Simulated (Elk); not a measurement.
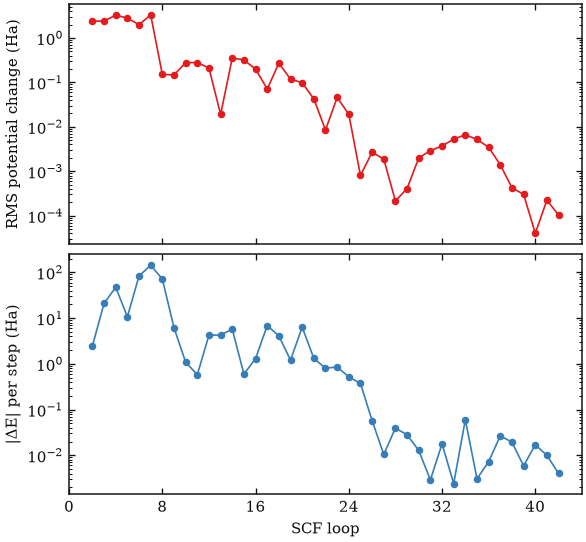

The plot shows the SCF loops of a calculation: RMS potential change, step-to-step change of the total energy. The target for the potential change is 10⁻⁶ Ha, and the program also tests an averaged energy change.

Program: Elk.

```
tasks
  0
  110
  115
  15

xctype
  20

rgkmax
  8.0

gmaxvr
  16.0

lmaxapw
  10

lmaxo
  7

lmaxi
  3

nrmtscf
  2.0

nempty
  10

epspot
  1e-06

epsengy
  1e-05

maxscl
  120

hmaxvr
  6.0

lradstp
  4

swidth
  0.001

reducebf
  0.5

spinpol
  .true.

cmagz
  .true.

tforce
  .true.

spinorb
  .true.

sppath
  './'

avec
  7.12615721596 0.00000000000 0.00000000000
  0.00000000000 7.12615721596 0.00000000000
  0.00000000000 0.00000000000 7.12615721596

atoms
  2
  'Sm.in'
  1
  0.500000000000 0.500000000000 0.500000000000   0.000 0.000 -0.500
  'Cd.in'
  1
  0.000000000000 0.000000000000 0.000000000000   0.000 0.000 0.000

ngridk
  9 9 9

dft+u
  1 1
  1 3 0.220496 0.022050
```

Launched with:
```bash
OMP_NUM_THREADS=1 elk
```

**Was self-consistency reached?**

It was still iterating, at step 42, when the time limit ended it. The potential change comes down slowly and unevenly, and has reached only 10⁻⁴ when the run stops.

**Read the potential change at the first and at the last step drawn.**

It starts near 2 and ends near 10⁻⁴ Ha.

Cost: the Elk run behind this (2 atoms in its input) was stopped at its time limit after 9.8 min of wall time on one thread of Arm Neoverse V2. The host was shared with other jobs, which can slow a run.
